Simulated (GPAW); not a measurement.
## Dielectric function and optical constants of RbNbF3 (model structure)

Aim: the dielectric function of RbNbF3 (model structure), and the optical constants that follow from it. The structure is a model built here, which may or may not match a known phase. It was built so: All V replaced by Nb in the Pm-3m structure of RbVF3. The cell given below was relaxed beforehand with the unnamed code.

Method: DFT, RPBE, plane-wave PAW (GPAW data sets), scalar-relativistic, RPA, optical limit, in GPAW 26.7.0.

### Step 1. Set-up

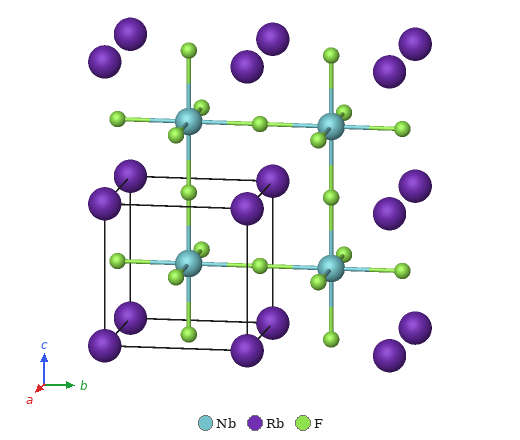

The cell as given, slightly off an axis (niobium teal, rubidium purple, fluorine green). 1×2×2 cells are drawn. Some periodic images of atoms are drawn too.

Structure file:

```
Nb Rb F
1.0
     4.44586    0.00000    0.00000
     0.00000    4.44586    0.00000
     0.00000    0.00000    4.44586
Nb Rb F
1 1 3
Direct
  0.50000 0.50000 0.50000
  0.00000 0.00000 0.00000
  0.50000 0.00000 0.50000
  0.00000 0.50000 0.50000
  0.50000 0.50000 0.00000
```

### Step 2. Bands for the response

At the fixed density, many empty bands are solved on the mesh of the response, since the spectrum sums over them.

This step: DFT, RPBE, plane-wave PAW (GPAW data sets), scalar-relativistic, bands at fixed density (GPAW 26.7.0).

Contents of nscf.py:

```python
from ase.dft.bandgap import bandgap
from gpaw import GPAW, FermiDirac

calc = GPAW('gs.gpw').fixed_density(kpts={'size': (8, 8, 8), 'gamma': True}, nbands=52, convergence={'bands': 46},
                                    occupations=FermiDirac(0.05), txt='nscf.txt')
print('gap (eV)', bandgap(calc, output=None)[0])
print('direct gap (eV)', bandgap(calc, direct=True, output=None)[0])
calc.write('full.gpw', mode='all')
```

Started as:

```console
OMP_NUM_THREADS=1 python nscf.py
```

Output:

```text
Diagonalizing LCAO Hamiltonian
Converting LCAO to pw mode
convergence criteria:
- Maximum integral of absolute [eigenst]ate change: 4e-08 eV^2 / valence electron
maximum number of iterations: 150

SCF iterations
|iter     |      energy | eigst |  dens |
|iter:   1||             | +2.93 |       |
|iter:   2||             | +1.74 |       |
|iter:   3||             | +0.65 |       |
|iter:   4||             | -0.63 |       |
|iter:   5||             | -1.61 |       |
|iter:   6||             | -2.76 |       |
|iter:   7||             | -3.68 |       |
|iter:   8||             | -4.78 |       |
|iter:   9||             | -5.64 |       |
|iter:  10||             | -6.67 |       |
|iter:  11||             | -7.33 |       |
|iter:  12||             | -7.97c|       |
SCF steps: 12
  __  _  _
 | _ |_)|_||  |
 |__||  | ||/\| - 26.7.0

Versions:
  Python: 3.12.14
  ASE:    3.29.0
  Numpy:  2.5.5
  Scipy:  1.18.1
  Libxc:  7.0.0

Input parameters:
  mode=PW(ecut=400.0),
  convergence={'bands': 46},
  gpts=array([21, 21, 21]),
  kpts=MonkhorstPack(size=(8, 8, 8), gamma=True),
  maxiter=150,
  nbands=52,
  occupations=Occupations(name='fermi-dirac', width=0.05, fixmagmom=False),
  parallel={},
  xc=XC(name='RPBE')

--- standard output ---
gap (eV) 0.0
direct gap (eV) 0.0
```

The job ended after 67 s (1 thread of Arm Neoverse V1, shared host; peak memory 0.21 GiB).

### Step 3. Dielectric function, RPA

Local fields let the induced charge screen the field inside the cell, which as a rule lowers ε, most along directions where the density is uneven.

This step: DFT, RPBE, plane-wave PAW (GPAW data sets), scalar-relativistic, RPA, optical limit (GPAW 26.7.0).

Contents of df.py:

```python
from gpaw.response.df import DielectricFunction

df = DielectricFunction('full.gpw', frequencies={'type': 'nonlinear', 'domega0': 0.03, 'omega2': 8},
                        ecut=30,
                        eta=0.15,
                        nbands=46,
                        rate=0.2,
                        txt='df.txt')
for direction in ['x']:
    df.get_dielectric_function(xc='RPA', direction=direction, filename=f'df_{direction}.csv')
```

Started as:

```console
OMP_NUM_THREADS=1 python df.py
```

Output:

```text
Using integrator: PointIntegrator
NonLinearFrequencyDescriptor(from 0.000 to 75.754 eV, 514 points)
Nonperiodic BCs:  [False False False]
Using integrator: PointIntegrator
NonLinearFrequencyDescriptor(from 0.000 to 75.754 eV, 514 points)
Nonperiodic BCs:  [False False False]
Using integrator: PointIntegrator

Calculating chi0 body with:
    Ground state adapter containing:
    Number of spins: 1
    Number of kpoints: 512
    Number of irreducible kpoints: 35
    Number of completely occupied states: 20
    Number of partially occupied states: 24

    Linear response parametrization:
    q_c: [0.0, 0.0, 0.0]
    Number of frequency points: 514
    Planewave cutoff: 30.0
    Number of bands: 46
    Number of planewaves: 27
    Broadening (eta): 0.15

Integrating chi0 body.

Symmetries of q_c:
    Direct symmetries (Uq -> q): 48
    Indirect symmetries (TUq -> q): 0
In total 48 allowed symmetries.

35 groups of equivalent kpoints. 93.1640625% reduction.

Integral kind: spectral function

Calculating chi0 optical extensions with:
    Ground state adapter containing:
    Number of spins: 1
    Number of kpoints: 512
    Number of irreducible kpoints: 35
    Number of completely occupied states: 20
    Number of partially occupied states: 24

    Linear response parametrization:
    Number of frequency points: 514
    Planewave cutoff: 30.0
    Number of bands: 46
    Number of planewaves: 27
    Broadening (eta): 0.15
Integrating chi0 head and wings.

Symmetries of q_c:
    Direct symmetries (Uq -> q): 48
    Indirect symmetries (TUq -> q): 0
In total 48 allowed symmetries.

35 groups of equivalent kpoints. 93.1640625% reduction.

Integral kind: spectral function wings

Calculating drude chi0 with:
    Number of frequency points:514
    Plasma frequency decay rate: 0.2 eV

    Ground state adapter containing:
    Number of spins: 1
    Number of kpoints: 512
    Number of irreducible kpoints: 35
    Number of completely occupied states: 20
    Number of partially occupied states: 24

Symmetries of q_c:
    Direct symmetries (Uq -> q): 48
    Indirect symmetries (TUq -> q): 0
In total 48 allowed symmetries.

35 groups of equivalent kpoints. 93.1640625% reduction.

Integral kind: intraband
Plasma frequency:
[[3.23+0.j 0.  -0.j 0.  +0.j]
 [0.  +0.j 3.23+0.j 0.  +0.j]
 [0.  +0.j 0.  +0.j 3.23+0.j]]
```

Wall time 16 s (1 thread); peak memory 0.28 GiB.

Numbers from this step:

| Property | Result |
| --- | --- |
| centre of weight of the strongest loss peak in the window | 2.206 eV |

Some rows of df_x.csv (energy; Re and Im without local fields; Re and Im with them):

```text
0.000000, 307.707083, 0.000000, 307.576906, 0.000000
0.460735, -29.382804, 33.418440, -29.514054, 33.416988
0.943989, -8.693151, 5.144432, -8.826051, 5.137554
1.451455, -2.627940, 1.708362, -2.759836, 1.696618
1.984998, -0.315981, 0.727283, -0.448222, 0.713502
2.546682, 0.805697, 0.362297, 0.678922, 0.355832
3.138794, 1.543101, 0.214511, 1.400496, 0.209449
3.763875, 2.114154, 0.286817, 1.942807, 0.256540
4.424758, 2.406145, 0.317170, 2.237324, 0.271065
5.124608, 2.914874, 0.970536, 2.752018, 0.774966
5.866977, 1.760564, 1.143686, 1.815962, 1.191583
6.655862, 2.285699, 0.343528, 2.178733, 0.356165
7.495775, 2.725215, 1.439057, 2.626859, 1.460735
8.391833, 3.140136, 1.375167, 3.000964, 1.326632
9.349861, 2.401601, 3.053164, 2.292487, 3.072171
10.376517, 0.996642, 1.537374, 0.836513, 1.511267
11.479449, 0.749288, 1.391161, 0.621089, 1.349778
12.667487, 1.283091, 0.762765, 1.053865, 0.754082
13.950874, 1.483940, 1.151604, 1.211204, 1.057478
15.341572, 1.639293, 1.131649, 1.193084, 1.060869
16.853625, 2.130640, 2.015381, 1.207971, 1.113549
```

The Im ε, E ∥ x has structure finer than the step of the table below, so its rows give means over 1 eV, whole bins alone (the curve runs from 0.619 to 17.8 eV). Peaks (eV: height): 5.7: 1.47, 7.5: 1.46, 9.8: 3.42, 10.9: 2.02.

Sum at mesh points, not converged in k. The Im ε, E ∥ x by photon energy; means over each step:

| photon energy (eV) | Im ε, E ∥ x |
| --- | --- |
| 2 | 0.793 |
| 3 | 0.250 |
| 4 | 0.278 |
| 5 | 0.686 |
| 6 | 1.02 |
| 7 | 0.626 |
| 8 | 1.16 |
| 9 | 2.28 |
| 10 | 2.35 |
| 11 | 1.64 |
| 12 | 1.04 |
| 13 | 0.867 |
| 14 | 1.01 |
| 15 | 1.04 |
| 16 | 0.991 |
| 17 | 1.11 |

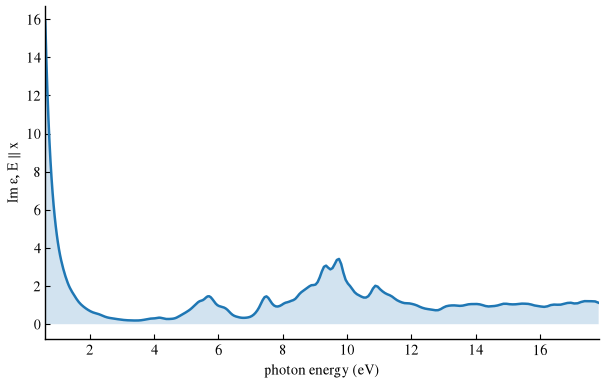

Im ε, E ∥ x, plotted against photon energy.

Values under 1 per cm are given as 1; sum at mesh points, not converged in k. Absorption coefficient, E ∥ x against photon energy:

| photon energy (eV) | absorption coefficient, E ∥ x (1/cm) |
| --- | --- |
| 2 | 1.6e5 |
| 4 | 42942 |
| 6 | 2.1e5 |
| 8 | 2.5e5 |
| 10 | 9.5e5 |
| 12 | 6.3e5 |
| 14 | 6.4e5 |
| 16 | 6.7e5 |

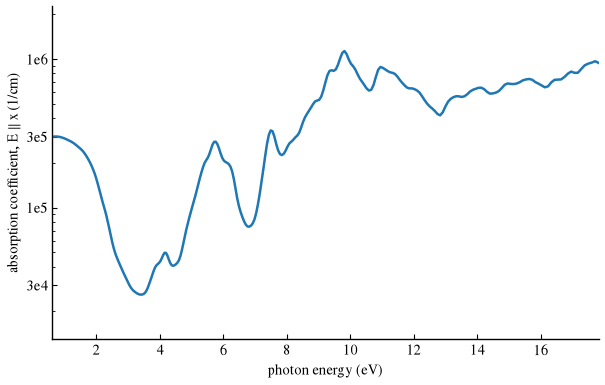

Absorption coefficient, E ∥ x, plotted against photon energy.

The reflectivity at normal incidence, E ∥ x has structure finer than the step of the table below, so its rows give means over 1 eV, whole bins alone (the curve runs from 0.619 to 17.8 eV). Peaks (eV: height): 5.6: 8.01, 7.4: 9.30, 9.8: 20.6, 11.0: 12.2.

Sum at mesh points, not converged in k. The reflectivity at normal incidence, E ∥ x by photon energy; means over each step:

| photon energy (eV) | reflectivity at normal incidence, E ∥ x (%) |
| --- | --- |
| 2 | 32.2 |
| 3 | 1.06 |
| 4 | 3.27 |
| 5 | 6.47 |
| 6 | 5.38 |
| 7 | 6.35 |
| 8 | 8.00 |
| 9 | 12.8 |
| 10 | 14.9 |
| 11 | 10.0 |
| 12 | 6.02 |
| 13 | 3.49 |
| 14 | 4.35 |
| 15 | 4.54 |
| 16 | 4.33 |
| 17 | 5.11 |

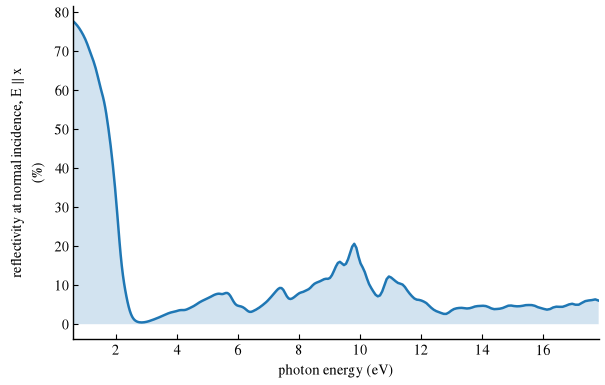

Reflectivity at normal incidence, E ∥ x, plotted against photon energy.

The Im ε, E ∥ x has structure finer than the step of the table below, so its rows give means over 1 eV, whole bins alone (the curve runs from 0.619 to 17.8 eV). Peaks (eV: height): without local fields 5.7: 1.59, 7.5: 1.44, 9.8: 3.35, 10.9: 2.02, 17.3: 2.62; with local fields 5.7: 1.47, 7.5: 1.46, 9.8: 3.42, 10.9: 2.02.

Sum at mesh points, not converged in k. Table of Im ε, E ∥ x by photon energy; means over each step:

| photon energy (eV) | without local fields | with local fields |
| --- | --- | --- |
| 2 | 0.806 | 0.793 |
| 3 | 0.257 | 0.250 |
| 4 | 0.317 | 0.278 |
| 5 | 0.841 | 0.686 |
| 6 | 1.02 | 1.02 |
| 7 | 0.624 | 0.626 |
| 8 | 1.18 | 1.16 |
| 9 | 2.30 | 2.28 |
| 10 | 2.35 | 2.35 |
| 11 | 1.69 | 1.64 |
| 12 | 1.05 | 1.04 |
| 13 | 0.899 | 0.867 |
| 14 | 1.10 | 1.01 |
| 15 | 1.13 | 1.04 |
| 16 | 1.23 | 0.991 |
| 17 | 2.15 | 1.11 |

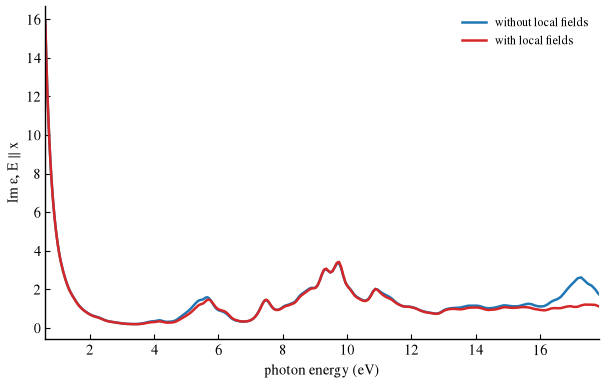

Im ε, E ∥ x against photon energy.

The loss function −Im 1/ε at q → 0, E ∥ x has structure finer than the step of the table below, so its rows give means over 1 eV, whole bins alone (the curve runs from 0.619 to 17.8 eV). Peaks (eV: height): 2.2: 1.71, 11.6: 0.631.

Sum at mesh points, not converged in k. Table of loss function −Im 1/ε at q → 0, E ∥ x by energy loss; means over each step:

| energy loss (eV) | loss function −Im 1/ε at q → 0, E ∥ x |
| --- | --- |
| 2 | 0.923 |
| 3 | 0.214 |
| 4 | 0.0662 |
| 5 | 0.0887 |
| 6 | 0.201 |
| 7 | 0.0795 |
| 8 | 0.134 |
| 9 | 0.171 |
| 10 | 0.392 |
| 11 | 0.464 |
| 12 | 0.600 |
| 13 | 0.398 |
| 14 | 0.407 |
| 15 | 0.405 |
| 16 | 0.430 |
| 17 | 0.425 |

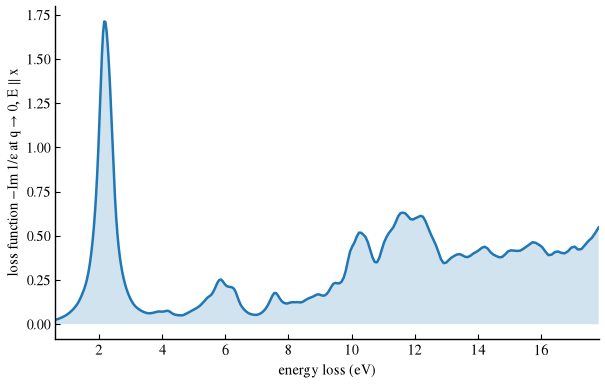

Loss function −Im 1/ε at q → 0, E ∥ x against energy loss.

Optical constants at common wavelengths, from n + ik = √ε:

| wavelength (nm) | n | k | R (%) | 1/α |
| --- | --- | --- | --- | --- |
| 800 | 0.46 | 1.553 | 59.5 | 41 nm |
| 532 | 0.67 | 0.367 | 8.2 | 115 nm |
| 450 | 1.00 | 0.146 | 0.5 | 245 nm |
| 405 | 1.15 | 0.096 | 0.7 | 337 nm |
| 365 | 1.28 | 0.075 | 1.7 | 385 nm |
| 248 | 1.66 | 0.191 | 6.6 | 104 nm |
| 193 | 1.38 | 0.187 | 3.2 | 82 nm |

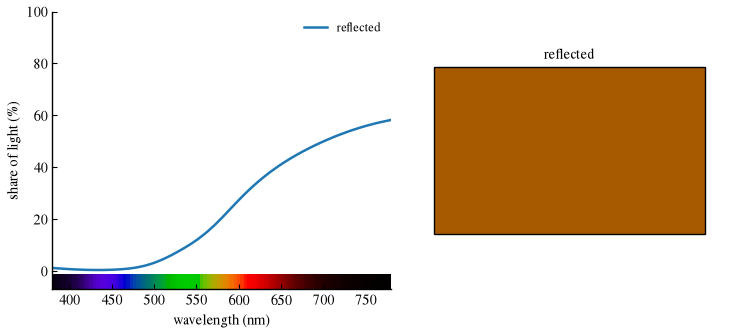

Light reflected across the visible range, with the colour that it makes of daylight (sRGB).

In reflection the computed colour is orange: x = 0.541, y = 0.429, luminous reflectivity 16 %.

### Step 4. Summary of results

```json
{
  "centre of weight of the strongest loss peak in the window, first axis": "2.21 eV"
}
```

In words: At this level (RPBE, RPA) RbNbF3 is a metal. The mesh is too coarse to trust the carriers' weight, the reflectivity or the colour to better than tens of per cent. In reflection the computed colour is orange: x = 0.541, y = 0.429, luminous reflectivity 16 %. The carriers' damping of 0.2 eV is typed, not computed; it shapes the response at the lowest energies. The run has no spin polarisation; magnetic order or correlation, untested here, could change the spectrum. The curves end at 18 eV, about where the summed bands run out. In this version of GPAW the matrix elements of the optical limit are incomplete, which can lower ε − 1 by up to a tenth where first-row anions or d states rule, and shift it by more in d metals. GPAW's carrier term has the form −ωp²/(ω + i·rate)², which damps like twice the rate and fails at low energy, so the curves leave the lowest energies out. The sum runs over mesh points 0.18 Å⁻¹ apart with no interpolation, so peaks are partly noise of the mesh, and the Drude plasma energy, a sum over the Fermi surface, isn't converged.

[Machine, clock and banner lines and Python warnings are left out of the logs.]

[Logs are printed without paths, hosts, clocks, repeated set-up lines and the standing remarks that a program may print on its own settings, such as how far it seeks lower states.]

[Hosts, paths, dates, database ids (printed as entryN), source tags and the programs' standing remarks are cut or masked in the printed files.]
